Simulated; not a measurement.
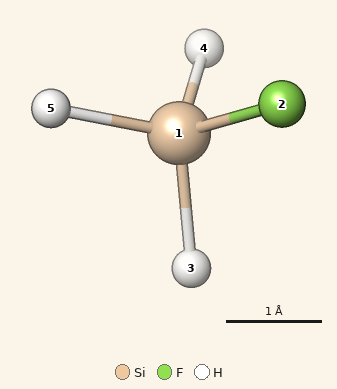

**Figure 1.** The input geometry (ball-and-stick view, seen at a tilt; atoms are numbered from 1 in the order of the input). Bond lengths as drawn: F–Si 1.60 Å and H–Si 1.48 Å.

SiH₃F: geometry relaxation

The run: geometry relaxation of SiH₃F. Method and program: RKS PBE0-D4/def2-TZVP.

Figures and captions count atoms from 1; the log counts them from 0 in places.

## The input
```yaml
crystal:
  periodic: [false, false, false]
  atoms:
    - {symbol: Si, position_ang: [-1.395235, 0.919834, -1.365416]}
    - {symbol: F, position_ang: [-0.195023, 1.943318, -1.098646]}
    - {symbol: H, position_ang: [-1.470488, 0.659012, -2.821909]}
    - {symbol: H, position_ang: [-2.651017, 1.535870, -0.876971]}
    - {symbol: H, position_ang: [-1.111550, -0.334255, -0.627988]}
basis:
  gaussian: {orbitals: def2-TZVP}
hamiltonian: {xc: pbe0, dispersion: d4}
relax: {f_tol: 0.005, max_steps: 200}
```

Launch command:
```bash
dft run in.yaml --threads 4 --pin off --events-out ev --progress --plain --max-ram 9574MiB
```

## The program's output
```
Functional definition: PBE0
  name "PBE0"
  cite "Adamo & Barone, J. Chem. Phys. 110, 6158 (1999) doi:10.1063/1.478522"
  cite "Perdew, Burke & Ernzerhof, Phys. Rev. Lett. 77, 3865 (1996) doi:10.1103/PhysRevLett.77.3865"
  parent pbe
  parameter a = 0.25
  parameter kappa = 0.804
  parameter beta = 0.06672455060314922
  exchange = (1 - a)*pbe_x(kappa = kappa, mu = beta*pi^2/3) + a*exact_x
  correlation = pbe_c(beta = beta)
556 factors; their error is unknown
mean field evaluation 1: about -10638.8775 eV, gradient 3.0e1 eV
mean field evaluation 2: about -10637.2867 eV, gradient 4.6e1 eV
mean field evaluation 4: about -10640.1053 eV, gradient 4.5e-1 eV
mean field evaluation 8: about -10640.1497 eV, gradient 3.5e-3 eV
mean field -10640.14965247 eV, -391.0182875758 hartree, gradient 4.3e-5 eV, S^2 0.000000; 0 other end points of the search recorded, 0 dependent functions left out
the calculation of the forces begins
reference -10640.14967688 eV, -391.0182884728 hartree; 13, 13 occupied and 73, 73 virtual orbitals, 556 factors
relax step   1: F+E_penalty+E_count = -10640.18809954 eV  Δ(F+E_penalty+E_count) = +0.000e0 eV  max|allowed force component| = 2.184e-2 eV/Å  Δτ_max = 0.0000 Å  (20 SCF iters, accepted)
these checks for a lower state are left out or cut short: starts, cluster_reference, orbital_swaps, neighbouring_geometries, increment
556 factors; their error is unknown
mean field evaluation 16: about -10640.1497 eV, gradient 1.1e-4 eV
mean field -10640.14967399 eV, -391.0182883666 hartree, gradient 1.3e-5 eV, S^2 0.000000; 0 other end points of the search recorded, 0 dependent functions left out
the calculation of the forces begins
reference -10640.14969840 eV, -391.0182892635 hartree; 13, 13 occupied and 73, 73 virtual orbitals, 556 factors
relax step   2: F+E_penalty+E_count = -10640.18812070 eV  Δ(F+E_penalty+E_count) = -2.115e-5 eV  max|allowed force component| = 3.349e-3 eV/Å  Δτ_max = 0.0021 Å  (18 SCF iters, accepted)
556 factors; their error is unknown
mean field -10640.14967399 eV, -391.0182883666 hartree, gradient 1.2e-5 eV, S^2 0.000000; 1 other end points of the search recorded, 0 dependent functions left out
the calculation of the forces begins
reference -10640.14969840 eV, -391.0182892635 hartree; 13, 13 occupied and 73, 73 virtual orbitals, 556 factors
Total energy: -10640.18814511 eV, -391.0197021541 hartree
Atom 0 at    -1.394747     0.918755    -1.364738 Å, force    -0.003349    -0.001289    -0.001315 eV/Å
Atom 1 at    -0.195093     1.943093    -1.098502 Å, force     0.003035     0.000532     0.001652 eV/Å
Atom 2 at    -1.471963     0.660426    -2.821699 Å, force     0.001308    -0.002236    -0.001149 eV/Å
Atom 3 at    -2.650995     1.536222    -0.878942 Å, force    -0.001018    -0.000293     0.002517 eV/Å
Atom 4 at    -1.110515    -0.334717    -0.627049 Å, force     0.000023     0.003286    -0.001705 eV/Å
Dipole moment:    -0.197882    -0.169363    -0.043752 e Å
```

## Trajectory as extended XYZ (Å, eV, eV/Å), 2 frames, from step=1 to step=2
```
5
Properties=species:S:1:pos:R:3:forces:R:3 step=1 energy=-10640.18810
Si   -1.3952    0.9198   -1.3654    0.0061  -0.0218   0.0120
F    -0.1950    1.9433   -1.0986    0.0012   0.0038  -0.0002
H    -1.4705    0.6590   -2.8219   -0.0050   0.0059  -0.0038
H    -2.6510    1.5359   -0.8770   -0.0031   0.0051  -0.0058
H    -1.1116   -0.3343   -0.6280    0.0007   0.0071  -0.0023
5
Properties=species:S:1:pos:R:3:forces:R:3 step=2 energy=-10640.18812
Si   -1.3947    0.9188   -1.3647   -0.0033  -0.0013  -0.0013
F    -0.1951    1.9431   -1.0985    0.0030   0.0005   0.0017
H    -1.4720    0.6604   -2.8217    0.0013  -0.0022  -0.0011
H    -2.6510    1.5362   -0.8789   -0.0010  -0.0003   0.0025
H    -1.1105   -0.3347   -0.6270    0.0000   0.0033  -0.0017
```

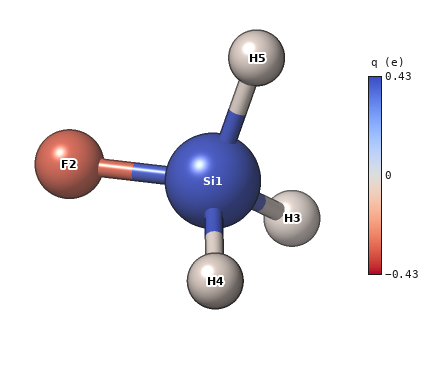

**Figure 2.** Mulliken charges, as the colour of each atom (ball-and-stick view, seen at an oblique angle; atoms are numbered from 1 in the order of the input; Mulliken charges depend strongly on the basis). By element: Si +0.41, F −0.32 and H −0.03 e.

## Key numbers

```csv
quantity,value
outcome,converged
total energy,−10640.1881 eV
mean-field energy,−10640.1497 eV
dispersion energy,−0.0384 eV
SCF solution under orbital rotations,stable
largest force (length of the vector) at the end,0.004 eV/Å
dipole moment,1.27 D
hardware,"4 threads of Oxide Virtual Turin-like, 27 GiB of memory available, shared host"
wall time,0.85 s (CPU time 2.3 s)
peak memory,0.44 GiB
```
